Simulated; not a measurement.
# GeH₃− (triplet): one geometry, many settings at a displaced geometry (v2)

What do other methods and options give for GeH₃− (triplet) at this geometry, and how long do they take?

Method: the settings change from run to run; program: unnamed code, Gaussian basis.

28 further runs of the same task are left out: 6 for a known fault of the program, 11 that didn't finish, 11 set aside as unsound or not needed. Runs told in other sessions of the task aren't counted.

## 1. The system

The geometry is a PBE0/def2-TZVPD stationary point (not a proven minimum) with its atoms shifted at random (size 0.100 Å). No spin-orbit coupling is included. The filled d shell of Ge may be among the frozen orbitals whatever the setting's name suggests.

4 atoms, charge -1, spin multiplicity 3.

Atoms are counted from 1 here; the program's logs count them from 0.

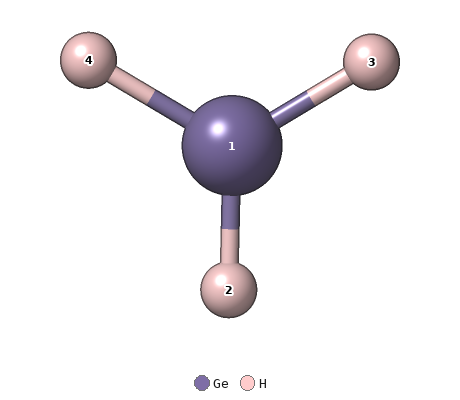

The geometry (germanium purple, hydrogen pink); atoms are numbered from 1 in the order of the file.

## 2. CCSDT(Q)/STO-3G

File in.yaml:

```yaml
crystal:
  periodic: [false, false, false]
  atoms:
    - {symbol: Ge, position_ang: [0.003441, 0.001265, -0.000488]}
    - {symbol: H, position_ang: [1.524471, 0.056127, 0.004606]}
    - {symbol: H, position_ang: [-0.967992, 1.413994, 0.014826]}
    - {symbol: H, position_ang: [-0.804432, -1.561321, 0.015740]}
basis:
  gaussian: {orbitals: STO-3G}
total_charge: -1
magnetization: {spin_polarized: true, initial_magnetization: 2}
hamiltonian: {xc: {name: PBE}}
correlation: {method: ccsdt_q, electrons: outside_noble_gas}
scf: {lower_state_search: full}
```

On the command line:

```console
> dft run in.yaml --threads 1 --pin off --events-out ev --progress --plain --max-ram 2393MiB
```

Log:

```text
Functional definition: PBE
  name "PBE"
  cite "Perdew, Burke & Ernzerhof, Phys. Rev. Lett. 77, 3865 (1996) doi:10.1103/PhysRevLett.77.3865"
  parent pbe
  parameter kappa = 0.804
  parameter beta = 0.06672455060314922
  exchange = pbe_x(kappa = kappa, mu = beta*pi^2/3)
  correlation = pbe_c(beta = beta)
251 factors; integrals over basis functions are off by at most 3.7e-8 eV
mean field evaluation 1: about -55697.8049 eV, gradient 1.9e2 eV
mean field evaluation 2: about -55697.7607 eV, gradient 1.9e2 eV
mean field evaluation 4: about -55660.5210 eV, gradient 1.3e2 eV
mean field evaluation 8: about -55894.2031 eV, gradient 3.2e0 eV
mean field evaluation 16: about -55894.2369 eV, gradient 8.8e-3 eV
mean field evaluation 32: about -55894.1980 eV, gradient 5.6e-1 eV
mean field evaluation 64: about -55857.9249 eV, gradient 7.5e1 eV
mean field evaluation 96: about -55881.4970 eV, gradient 2.6e1 eV
mean field evaluation 128: about -55839.8372 eV, gradient 5.0e1 eV
mean field evaluation 160: about -55894.2369 eV, gradient 2.8e-2 eV
mean field -55894.23686855 eV, -2054.0753184445 hartree, gradient 2.0e-6 eV, S^2 2.002296; 9 other end points of the search recorded, 0 dependent functions left out
14 core orbitals not correlated, not the lowest: weight in the atoms' cores, before any rotation towards them, 0.762 or more for the frozen orbitals, at most 0.339 for the correlated occupied ones
reference -55865.38000612 eV, -2053.0148483102 hartree; 5, 3 occupied and 2, 4 virtual orbitals, 251 factors
second order -0.89133101 eV of doubles, -0.23419495 eV of singles
cycle   1  -1.40610261 eV  change   -2.9e-1 eV  update   5.3e-2
cycle   2  -1.57305208 eV  change   -1.7e-1 eV  update   2.5e-2
cycle   3  -1.59740307 eV  change   -2.4e-2 eV  update   7.9e-3
cycle   4  -1.60135664 eV  change   -4.0e-3 eV  update   2.5e-3
cycle   5  -1.60073081 eV  change    6.3e-4 eV  update   4.2e-4
cycle   6  -1.60089872 eV  change   -1.7e-4 eV  update   1.8e-4
cycle   7  -1.60083260 eV  change    6.6e-5 eV  update   8.0e-5
cycle   8  -1.60081261 eV  change    2.0e-5 eV  update   2.7e-5
cycle   9  -1.60083051 eV  change   -1.8e-5 eV  update   1.1e-5
cycle  10  -1.60082400 eV  change    6.5e-6 eV  update   3.6e-6
cycle  11  -1.60082293 eV  change    1.1e-6 eV  update   1.6e-6
cycle  12  -1.60082410 eV  change   -1.2e-6 eV  update   6.1e-7
cycle  13  -1.60082387 eV  change    2.3e-7 eV  update   1.8e-7
perturbative correction 0.00014691 eV, 0.0000053989 hartree
Total energy: -55866.98068307 eV, -2053.0736721034 hartree
```

Wall time 3.2 s (1 thread of Arm Neoverse V2, shared host).

From the report: ⟨S²⟩ of the determinant 2.002 (pure triplet: 2.00); correlation -1.6007 eV; T1 0.022; largest double amplitude 0.13. The orbitals are Kohn-Sham ones, so correlation energy and T1 don't compare with those on Hartree-Fock orbitals.

## 3. MP2 on ROHF/cc-pVDZ

File in.yaml:

```yaml
crystal:
  periodic: [false, false, false]
  atoms:
    - {symbol: Ge, position_ang: [0.003441, 0.001265, -0.000488]}
    - {symbol: H, position_ang: [1.524471, 0.056127, 0.004606]}
    - {symbol: H, position_ang: [-0.967992, 1.413994, 0.014826]}
    - {symbol: H, position_ang: [-0.804432, -1.561321, 0.015740]}
basis:
  gaussian: {orbitals: cc-pVDZ}
total_charge: -1
magnetization: {spin_polarized: false, initial_magnetization: 2}
correlation: {method: mp2, electrons: outside_noble_gas}
scf: {lower_state_search: off}
output: {forces: true}
```

Same command.

Log, shortened:

```text
Functional definition: HF
  name "HF"
  cite "Fock, Z. Phys. 61, 126 (1930) doi:10.1007/BF01340294"
  parent pbe
[...]
457 factors; integrals over basis functions are off by at most 1.1e-3 eV
[...]
mean field -56516.20553462 eV, -2076.9322453374 hartree, gradient 3.1e-6 eV, S^2 2.000000; 0 other end points of the search recorded, 0 dependent functions left out
14 core orbitals not correlated: weight in the atoms' cores, before any rotation towards them, 1.000 or more for the frozen orbitals, at most 0.000 for the correlated occupied ones
reference -56516.20553462 eV, -2076.9322453374 hartree; 5, 3 occupied and 23, 25 virtual orbitals, 457 factors
second order -2.79011115 eV of doubles, -0.07914311 eV of singles
[...]
Total energy: -56519.07478888 eV, -2077.0376884866 hartree
Atom 0 at     0.003441     0.001265    -0.000488 Å, force    -2.483462    -0.446032     0.076962 eV/Å
Atom 1 at     1.524471     0.056127     0.004606 Å, force     2.231341     0.185306    -0.021982 eV/Å
Atom 2 at    -0.967992     1.413994     0.014826 Å, force     0.074707     0.736674    -0.026956 eV/Å
Atom 3 at    -0.804432    -1.561321     0.015740 Å, force     0.177414    -0.475948    -0.028024 eV/Å
Dipole moment:     0.258520     0.068030    -0.010480 e Å
Checks for a lower state left out: starts, cluster_reference, orbital_swaps, neighbouring_geometries, increment
```

Wall time 0.82 s (1 thread of Arm Neoverse V2, shared host).

## 4. CCSDT(Q)/B on ROHF/STO-3G

in.yaml: that of step 3 with these lines changed.

```diff
@@ -8,7 +8,6 @@
 basis:
-  gaussian: {orbitals: cc-pVDZ}
+  gaussian: {orbitals: STO-3G, point_charges: [{charge: 0.50, position_ang: [5.351, 0.914, 0.374]}]}
 total_charge: -1
 magnetization: {spin_polarized: false, initial_magnetization: 2}
-correlation: {method: mp2, electrons: outside_noble_gas}
-scf: {lower_state_search: off}
-output: {forces: true}
+correlation: {method: ccsdt_q_b, electrons: all, diis_vectors: 12}
+accuracy: high
```

The command is unchanged.

Log:

```text
Functional definition: HF
  name "HF"
  cite "Fock, Z. Phys. 61, 126 (1930) doi:10.1007/BF01340294"
  parent pbe
  exchange = exact_x
  correlation = 0
257 factors; integrals over basis functions are off by at most 1.4e-8 eV
mean field evaluation 1: about -55868.0179 eV, gradient 4.7e0 eV
mean field evaluation 2: about -55868.0802 eV, gradient 4.7e0 eV
mean field evaluation 4: about -55868.2815 eV, gradient 4.4e-1 eV
mean field evaluation 8: about -55868.2838 eV, gradient 1.6e-6 eV
mean field -55868.28384686 eV, -2053.1215624891 hartree, gradient 2.0e-8 eV, S^2 2.000000; 0 other end points of the search recorded, 0 dependent functions left out
mean field evaluation 16: about -55868.0858 eV, gradient 4.6e0 eV
reference -55868.28384686 eV, -2053.1215624891 hartree; 19, 17 occupied and 2, 4 virtual orbitals, 257 factors
second order -0.93832960 eV of doubles, -0.08716614 eV of singles
cycle   1  -1.34269987 eV  change   -3.1e-1 eV  update   6.0e-2
cycle   2  -1.56460692 eV  change   -2.2e-1 eV  update   2.8e-2
cycle   3  -1.57365158 eV  change   -9.0e-3 eV  update   7.5e-3
cycle   4  -1.57898610 eV  change   -5.3e-3 eV  update   4.2e-3
cycle   5  -1.58148059 eV  change   -2.5e-3 eV  update   1.7e-3
cycle   6  -1.58125655 eV  change    2.2e-4 eV  update   9.4e-4
cycle   7  -1.58106092 eV  change    2.0e-4 eV  update   5.2e-4
cycle   8  -1.58118751 eV  change   -1.3e-4 eV  update   2.0e-4
cycle   9  -1.58118317 eV  change    4.3e-6 eV  update   1.2e-4
cycle  10  -1.58115266 eV  change    3.1e-5 eV  update   5.0e-5
cycle  11  -1.58114124 eV  change    1.1e-5 eV  update   1.1e-5
cycle  12  -1.58114631 eV  change   -5.1e-6 eV  update   5.4e-6
cycle  13  -1.58114765 eV  change   -1.3e-6 eV  update   2.4e-6
cycle  14  -1.58114653 eV  change    1.1e-6 eV  update   1.3e-6
cycle  15  -1.58114648 eV  change    5.1e-8 eV  update   5.6e-7
cycle  16  -1.58114649 eV  change   -1.0e-8 eV  update   2.4e-7
cycle  17  -1.58114654 eV  change   -5.2e-8 eV  update   1.0e-7
cycle  18  -1.58114657 eV  change   -3.1e-8 eV  update   3.4e-8
cycle  19  -1.58114655 eV  change    2.4e-8 eV  update   1.9e-8
cycle  20  -1.58114651 eV  change    3.5e-8 eV  update   1.8e-8
cycle  21  -1.58114650 eV  change    1.5e-8 eV  update   8.9e-9
cycle  22  -1.58114649 eV  change    6.4e-9 eV  update   4.6e-9
cycle  23  -1.58114649 eV  change   -1.5e-9 eV  update   2.1e-9
perturbative correction -0.00007013 eV, -0.0000025774 hartree
Total energy: -55869.86506348 eV, -2053.1796711283 hartree
```

Wall time 6 s (1 thread of Arm Neoverse V2, shared host); peak memory 0.44 GiB.

From the report: correlation -1.5812 eV; T1 0.011; largest double amplitude 0.12.

## 5. MRCISD+Q(6,4)/6-31G

File in.yaml:

```yaml
crystal:
  periodic: [false, false, false]
  atoms:
    - {symbol: Ge, position_ang: [0.003441, 0.001265, -0.000488]}
    - {symbol: H, position_ang: [1.524471, 0.056127, 0.004606]}
    - {symbol: H, position_ang: [-0.967992, 1.413994, 0.014826]}
    - {symbol: H, position_ang: [-0.804432, -1.561321, 0.015740]}
basis:
  gaussian: {orbitals: 6-31G}
total_charge: -1
magnetization: {spin_polarized: false, initial_magnetization: 2}
correlation: {method: fic_mrcisd_q, electrons: outside_noble_gas, active_space: {window: {electrons: 6, orbitals: 4}}}
```

Same command.

Log, shortened:

```text
Functional definition: HF
  name "HF"
  cite "Fock, Z. Phys. 61, 126 (1930) doi:10.1007/BF01340294"
  parent pbe
[...]
346 factors; integrals over basis functions are off by at most 5.7e-4 eV
[...]
mean field -56507.06502649 eV, -2076.5963378592 hartree, gradient 3.1e-6 eV, S^2 2.000000; 2 other end points of the search recorded, 0 dependent functions left out
reference -56507.06502649 eV, -2076.5963378592 hartree; 19, 17 occupied and 16, 18 virtual orbitals, 346 factors
state -56507.06502649 eV, -2076.5963378592 hartree
contracted CI cycle   1: correlation 0.00000000 eV, 0.0000000000 hartree, residual 9.39e0 eV
contracted CI cycle   2: correlation -1.91428374 eV, -0.0703486299 hartree, residual 2.00e0 eV
contracted CI cycle   3: correlation -2.02650628 eV, -0.0744727320 hartree, residual 6.48e-1 eV
contracted CI cycle   4: correlation -2.03775766 eV, -0.0748862129 hartree, residual 1.87e-1 eV
contracted CI cycle   5: correlation -2.03854471 eV, -0.0749151362 hartree, residual 4.87e-2 eV
contracted CI cycle   6: correlation -2.03861388 eV, -0.0749176784 hartree, residual 1.86e-2 eV
contracted CI cycle   7: correlation -2.03862488 eV, -0.0749180824 hartree, residual 7.07e-3 eV
contracted CI cycle   8: correlation -2.03862652 eV, -0.0749181428 hartree, residual 3.22e-3 eV
contracted CI cycle   9: correlation -2.03862681 eV, -0.0749181536 hartree, residual 1.22e-3 eV
contracted CI cycle  10: correlation -2.03862685 eV, -0.0749181550 hartree, residual 4.12e-4 eV
state -56507.06502649 eV, -2076.5963378592 hartree; corrected -56509.24976496 eV, -2076.6766255170 hartree
WARN: 2 active orbitals are nearly empty or full. The corrections depend on them more than the energy does, and are more stable in an active space without them
Total energy: -56509.24976496 eV, -2076.6766255170 hartree
```

Run time: 2.3 s. Hardware: 1 thread of Arm Neoverse V2, shared host.

From the report: 16 determinants; active occupations 2.00, 2.00, 1.00, 1.00. The report marks this result as in doubt.

(Part 1 of 2 ends here.)
